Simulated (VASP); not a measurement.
# Band structure of InSe, by element

InSe in the trigonal space group R3m; a = 4.000 Å and c = 25.320 Å. A PBEsol calculation with spin–orbit coupling by VASP (5 × 5 × 5 k-points). The size of the dots shows how much of each state lies on each element, as shares of the weight projected on atoms.

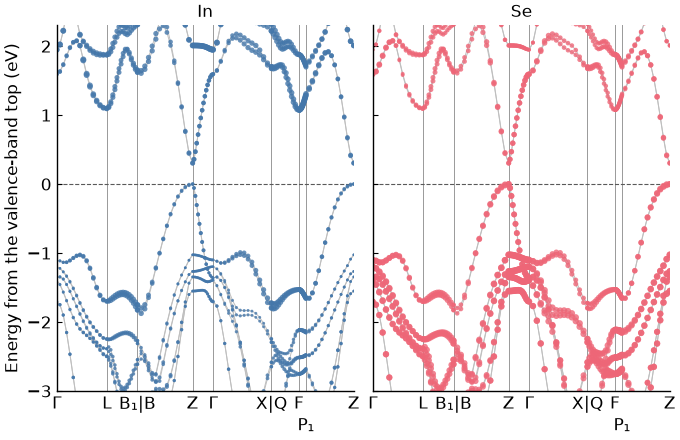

At the valence-band top, at Z, 75 % of the weight lies on Se and 25 % on In. At the conduction-band bottom, at Z, 51 % of the weight lies on Se and 49 % on In. Both band edges lie at Z on this path. The gap is 0.30 eV and direct on this path, to within 0.01 eV. PBEsol as a rule gives too small a gap, so the measured one is probably larger.

Cost of the run (VASP, SCF and bands, PBEsol, spin-orbit, InSe, 4 atoms, k-mesh 5×5×5, cutoff 400 eV): 15 min of wall time on 8 MPI ranks of Intel Xeon 6975P-C (Granite Rapids), shared host.
